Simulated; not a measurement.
# CH₂Al (quartet): one geometry, many settings at scale of all distances = 1.301

Aim: run CH₂Al (quartet) at one geometry under a spread of methods and options, and see what each costs and gives.

Computed with an electronic-structure code, Gaussian basis. Level: the settings change from run to run.

14 further runs of the same task are left out: 12 that didn't finish, 2 set aside as unsound or not needed.

### 1 What is computed

The geometry derives from a PBE0/def2-TZVP stationary point (not a proven minimum). All distances are scaled together.

4 atoms, charge 0, spin multiplicity 4.

Atoms are counted from 1 here; the program's logs count them from 0.

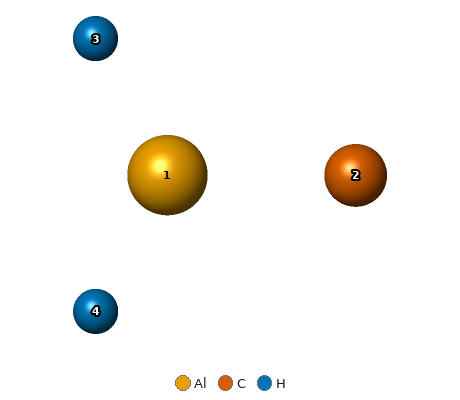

The structure; aluminium amber, carbon orange, hydrogen blue; atoms are numbered from 1 in the order of the file.

### 2 HF/def2-SVP

File in.yaml:

```yaml
crystal:
  periodic: [false, false, false]
  atoms:
    - {symbol: Al, position_ang: [0.000000, 0.000000, 0.686454]}
    - {symbol: C, position_ang: [0.000000, 0.000000, -1.817793]}
    - {symbol: H, position_ang: [0.000000, 1.820096, 1.642655]}
    - {symbol: H, position_ang: [0.000000, -1.820096, 1.642655]}
basis:
  gaussian: {orbitals: def2-SVP}
magnetization: {spin_polarized: false, initial_magnetization: 3}
hamiltonian: {xc: hf}
output: {orbitals: {seedname: orbitals}}
```

Command:

```sh
dft run in.yaml --threads 1 --pin off --events-out ev --progress --plain --max-ram 2393MiB
```

The program printed:

```text
Functional definition: HF
  name "HF"
  cite "Fock, Z. Phys. 61, 126 (1930) doi:10.1007/BF01340294"
  parent pbe
  exchange = exact_x
  correlation = 0
404 factors; integrals over basis functions are off by at most 1.1e-3 eV
mean field evaluation 1: about -7633.2179 eV, gradient 8.9e0 eV
mean field evaluation 2: about -7633.2286 eV, gradient 8.9e0 eV
mean field evaluation 4: about -7634.5528 eV, gradient 2.0e0 eV
mean field evaluation 8: about -7634.6882 eV, gradient 4.1e-1 eV
mean field evaluation 16: about -7616.6196 eV, gradient 3.0e1 eV
mean field -7634.69786220 eV, -280.5699714516 hartree, gradient 3.2e-5 eV, S^2 3.750000; 0 other end points of the search recorded, 0 dependent functions left out
reference -7634.69786220 eV, -280.5699714516 hartree; 12, 9 occupied and 30, 33 virtual orbitals, 404 factors
Total energy: -7634.69786220 eV, -280.5699714516 hartree
```

Wall time 1.7 s (1 thread of Intel Xeon at 2.50GHz, shared host).

### 3 BCCD(T) on UHF/6-31G

Changes to in.yaml since step 2:

```diff
@@ -8,5 +8,5 @@
 basis:
-  gaussian: {orbitals: def2-SVP}
-magnetization: {spin_polarized: false, initial_magnetization: 3}
-hamiltonian: {xc: hf}
-output: {orbitals: {seedname: orbitals}}
+  gaussian: {orbitals: 6-31G}
+magnetization: {spin_polarized: true, initial_magnetization: 3}
+correlation: {method: bccd_t, electrons: valence, diis_vectors: 4}
+scf: {lower_state_search: off}
```

The command is unchanged.

The program printed:

```text
Functional definition: HF
  name "HF"
  cite "Fock, Z. Phys. 61, 126 (1930) doi:10.1007/BF01340294"
  parent pbe
  exchange = exact_x
  correlation = 0
these checks for a lower state are left out or cut short: stability, starts, cluster_reference, orbital_swaps, neighbouring_geometries, increment
329 factors; integrals over basis functions are off by at most 1.2e-4 eV
mean field evaluation 1: about -7635.7748 eV, gradient 7.0e0 eV
mean field evaluation 2: about -7635.7760 eV, gradient 7.0e0 eV
mean field evaluation 4: about -7636.8192 eV, gradient 1.5e0 eV
mean field evaluation 8: about -7636.9001 eV, gradient 9.6e-2 eV
mean field -7636.90058642 eV, -280.6509200737 hartree, gradient 4.9e-6 eV, S^2 3.793607; 0 other end points of the search recorded, 0 dependent functions left out
6 core orbitals not correlated: weight in the atoms' cores, before any rotation towards them, 1.000 or more for the frozen orbitals, at most 0.000 for the correlated occupied ones
reference -7636.90058642 eV, -280.6509200737 hartree; 6, 3 occupied and 14, 17 virtual orbitals, 329 factors
second order -2.00179073 eV of doubles, -0.00000000 eV of singles
cycle   1  -2.57235077 eV  change   -5.7e-1 eV  update   9.0e-2
cycle   2  -2.96008235 eV  change   -3.9e-1 eV  update   4.8e-2
cycle   3  -3.00689808 eV  change   -4.7e-2 eV  update   2.1e-2
cycle   4  -3.00364001 eV  change    3.3e-3 eV  update   1.3e-2
cycle   5  -3.00963356 eV  change   -6.0e-3 eV  update   6.1e-3
cycle   6  -3.00487326 eV  change    4.8e-3 eV  update   2.2e-3
cycle   7  -3.00445264 eV  change    4.2e-4 eV  update   1.1e-3
cycle   8  -3.00413704 eV  change    3.2e-4 eV  update   5.5e-4
cycle   9  -3.00461132 eV  change   -4.7e-4 eV  update   2.5e-4
cycle  10  -3.00460420 eV  change    7.1e-6 eV  update   1.1e-4
cycle  11  -3.00458462 eV  change    2.0e-5 eV  update   5.2e-5
cycle  12  -3.00454601 eV  change    3.9e-5 eV  update   2.9e-5
cycle  13  -3.00453657 eV  change    9.4e-6 eV  update   1.7e-5
cycle  14  -3.00453609 eV  change    4.8e-7 eV  update   9.1e-6
perturbative correction -0.10267832 eV, -0.0037733588 hartree
Total energy: -7640.00780083 eV, -280.7651080974 hartree
Checks for a lower state left out: stability, starts, cluster_reference, orbital_swaps, neighbouring_geometries, increment
```

It took 2.4 s on 1 thread of Intel Xeon at 2.50GHz, shared host.

From the report: ⟨S²⟩ of the determinant 3.794 (pure quartet: 3.75); correlation -3.1072 eV; largest double amplitude 0.10.

### 4 CCSD(T) on ROHF/6-31G

Changes to in.yaml since step 3:

```diff
@@ -9,4 +9,4 @@
   gaussian: {orbitals: 6-31G}
-magnetization: {spin_polarized: true, initial_magnetization: 3}
-correlation: {method: bccd_t, electrons: valence, diis_vectors: 4}
-scf: {lower_state_search: off}
+magnetization: {spin_polarized: false, initial_magnetization: 3}
+correlation: {method: ccsd_t, electrons: outside_noble_gas}
+accuracy: high
```

The command is unchanged.

The program printed:

```text
Functional definition: HF
  name "HF"
  cite "Fock, Z. Phys. 61, 126 (1930) doi:10.1007/BF01340294"
  parent pbe
  exchange = exact_x
  correlation = 0
594 factors; integrals over basis functions are off by at most 3.8e-9 eV
mean field evaluation 1: about -7635.3794 eV, gradient 7.9e0 eV
mean field evaluation 2: about -7635.3805 eV, gradient 7.9e0 eV
mean field evaluation 4: about -7636.6601 eV, gradient 2.1e0 eV
mean field evaluation 8: about -7636.8064 eV, gradient 1.9e-1 eV
mean field evaluation 16: about -7636.8077 eV, gradient 1.3e-8 eV
mean field evaluation 32: about -7634.3102 eV, gradient 2.8e-1 eV
mean field evaluation 64: about -7633.9912 eV, gradient 3.4e-3 eV
mean field evaluation 96: about -7634.2243 eV, gradient 5.6e-2 eV
mean field -7636.80770777 eV, -280.6475068465 hartree, gradient 1.5e-8 eV, S^2 3.750000; 3 other end points of the search recorded, 0 dependent functions left out
mean field evaluation 128: about -7633.7556 eV, gradient 4.0e-4 eV
determinant -7636.80770777 eV, -280.6475068465 hartree, with singles and doubles -7639.91873593 eV, -280.7618350224 hartree
determinant -7634.31470555 eV, -280.5558907046 hartree, with singles and doubles -7637.37320607 eV, -280.6682885257 hartree
determinant -7634.22889362 eV, -280.5527371744 hartree, with singles and doubles -7637.26006514 eV, -280.6641306732 hartree
determinant -7633.99120060 eV, -280.5440021171 hartree, with singles and doubles -7637.20602553 eV, -280.6621447539 hartree
6 core orbitals not correlated: weight in the atoms' cores, before any rotation towards them, 1.000 or more for the frozen orbitals, at most 0.000 for the correlated occupied ones
reference -7636.80770777 eV, -280.6475068465 hartree; 6, 3 occupied and 14, 17 virtual orbitals, 594 factors
second order -2.10245138 eV of doubles, -0.03750999 eV of singles
cycle   1  -3.11061610 eV  change    4.1e-4 eV  update   1.3e-3
cycle   2  -3.11028219 eV  change    3.3e-4 eV  update   9.3e-4
cycle   3  -3.11024501 eV  change    3.7e-5 eV  update   5.0e-4
cycle   4  -3.11049960 eV  change   -2.5e-4 eV  update   2.3e-4
cycle   5  -3.11072428 eV  change   -2.2e-4 eV  update   6.3e-5
cycle   6  -3.11082539 eV  change   -1.0e-4 eV  update   2.9e-5
cycle   7  -3.11083146 eV  change   -6.1e-6 eV  update   9.2e-6
cycle   8  -3.11082387 eV  change    7.6e-6 eV  update   4.7e-6
cycle   9  -3.11082081 eV  change    3.1e-6 eV  update   2.6e-6
cycle  10  -3.11082184 eV  change   -1.0e-6 eV  update   1.2e-6
cycle  11  -3.11082263 eV  change   -7.9e-7 eV  update   5.4e-7
cycle  12  -3.11082266 eV  change   -3.3e-8 eV  update   2.4e-7
cycle  13  -3.11082260 eV  change    6.3e-8 eV  update   1.3e-7
cycle  14  -3.11082253 eV  change    6.8e-8 eV  update   8.0e-8
cycle  15  -3.11082254 eV  change   -6.7e-9 eV  update   4.9e-8
cycle  16  -3.11082255 eV  change   -9.1e-9 eV  update   3.7e-8
cycle  17  -3.11082217 eV  change    3.7e-7 eV  update   1.3e-7
cycle  18  -3.11082204 eV  change    1.4e-7 eV  update   5.0e-8
cycle  19  -3.11082199 eV  change    4.7e-8 eV  update   1.9e-8
cycle  20  -3.11082198 eV  change    6.7e-9 eV  update   8.3e-9
cycle  21  -3.11082198 eV  change  -6.5e-10 eV  update   4.0e-9
cycle  22  -3.11082199 eV  change   -1.2e-9 eV  update   1.9e-9
cycle  23  -3.11082199 eV  change  -3.4e-10 eV  update   1.0e-9
perturbative correction -0.08916192 eV, -0.0032766401 hartree
Total energy: -7640.00769168 eV, -280.7651040860 hartree
```

Run time: 8 s. Hardware: 1 thread of Intel Xeon at 2.50GHz, shared host.

From the report: correlation -3.2000 eV; T1 0.031; largest double amplitude 0.11.

### 5 BCCD(T)/def2-mTZVP

Changes to in.yaml since step 4:

```diff
@@ -8,5 +8,6 @@
 basis:
-  gaussian: {orbitals: 6-31G}
-magnetization: {spin_polarized: false, initial_magnetization: 3}
-correlation: {method: ccsd_t, electrons: outside_noble_gas}
-accuracy: high
+  gaussian: {orbitals: def2-mTZVP}
+magnetization: {spin_polarized: true, initial_magnetization: 3}
+hamiltonian: {xc: {name: PBE0}}
+correlation: {method: bccd_t, electrons: outside_noble_gas}
+scf: {lower_state_search: light}
```

The command is unchanged.

The program printed:

```text
Functional definition: PBE0
  name "PBE0"
  cite "Adamo & Barone, J. Chem. Phys. 110, 6158 (1999) doi:10.1063/1.478522"
  cite "Perdew, Burke & Ernzerhof, Phys. Rev. Lett. 77, 3865 (1996) doi:10.1103/PhysRevLett.77.3865"
  parent pbe
  parameter a = 0.25
  parameter kappa = 0.804
  parameter beta = 0.06672455060314922
  exchange = (1 - a)*pbe_x(kappa = kappa, mu = beta*pi^2/3) + a*exact_x
  correlation = pbe_c(beta = beta)
439 factors; integrals over basis functions are off by at most 5.5e-4 eV
mean field evaluation 1: about -7651.7376 eV, gradient 1.4e1 eV
mean field evaluation 2: about -7651.7507 eV, gradient 1.4e1 eV
mean field evaluation 4: about -7653.3009 eV, gradient 2.7e0 eV
mean field evaluation 8: about -7653.4055 eV, gradient 1.1e-1 eV
mean field evaluation 16: about -7653.4059 eV, gradient 2.5e-4 eV
mean field evaluation 32: about -7649.6453 eV, gradient 7.3e0 eV
mean field -7653.40591309 eV, -281.2574796411 hartree, gradient 5.7e-6 eV, S^2 3.757148; 2 other end points of the search recorded, 0 dependent functions left out
6 core orbitals not correlated: weight in the atoms' cores, before any rotation towards them, 1.000 or more for the frozen orbitals, at most 0.000 for the correlated occupied ones
reference -7637.58362679 eV, -280.6760213446 hartree; 6, 3 occupied and 35, 38 virtual orbitals, 439 factors
second order -3.54734020 eV of doubles, -0.23795007 eV of singles
cycle   1  -4.27561777 eV  change   -5.0e-1 eV  update   8.3e-2
cycle   2  -4.53171091 eV  change   -2.6e-1 eV  update   3.5e-2
cycle   3  -4.62025781 eV  change   -8.9e-2 eV  update   1.6e-2
cycle   4  -4.62320552 eV  change   -2.9e-3 eV  update   6.3e-3
cycle   5  -4.62508727 eV  change   -1.9e-3 eV  update   3.4e-3
cycle   6  -4.62577597 eV  change   -6.9e-4 eV  update   1.8e-3
cycle   7  -4.62529606 eV  change    4.8e-4 eV  update   6.5e-4
cycle   8  -4.62527352 eV  change    2.3e-5 eV  update   3.5e-4
cycle   9  -4.62520363 eV  change    7.0e-5 eV  update   1.7e-4
cycle  10  -4.62508000 eV  change    1.2e-4 eV  update   7.0e-5
cycle  11  -4.62507466 eV  change    5.3e-6 eV  update   3.1e-5
cycle  12  -4.62506615 eV  change    8.5e-6 eV  update   1.4e-5
cycle  13  -4.62507533 eV  change   -9.2e-6 eV  update   6.2e-6
perturbative correction -0.16165828 eV, -0.0059408324 hartree
Total energy: -7642.37036041 eV, -280.8519305602 hartree
```

It took 10 s on 1 thread of Intel Xeon at 2.50GHz, shared host.

From the report: ⟨S²⟩ of the determinant 3.757 (pure quartet: 3.75); correlation -4.7867 eV; largest double amplitude 0.11.

### 6 The runs in one table

Where basis and cores are those of an earlier FCI/6-31G run (-7640.0651 eV), and the state is the same kind, the miss against it is given.

| level | correlated | functions | energy (eV) | from FCI (meV) | time |
| --- | --- | --- | --- | --- | --- |
| HF/def2-SVP |  | 42 | -7634.6979 |  | 1.7 s |
| BCCD(T) on UHF/6-31G | valence | 26 | -7640.0078 | 57.3 | 2.4 s |
| CCSD(T) on ROHF/6-31G | outside noble gas | 26 | -7640.0077 | 57.4 | 8 s |
| BCCD(T)/def2-mTZVP (on PBE0 orbitals) | outside noble gas | 47 | -7642.3704 |  | 10 s |

### 7 Outcome

| quantity | value |
| --- | --- |
| runs | 4 |
| quickest | HF/def2-SVP, 1.7 s |
| slowest | BCCD(T)/def2-mTZVP (on PBE0 orbitals), 10 s |

In words: Total energies in different bases, with other cores or another treatment of relativity can't be set against each other. BCCD(T)/def2-mTZVP (on PBE0 orbitals) took 6 times as long as HF/def2-SVP; the jobs differ in more than the method. Among the correlated runs with a miss given, it spans +57 to +57 meV.
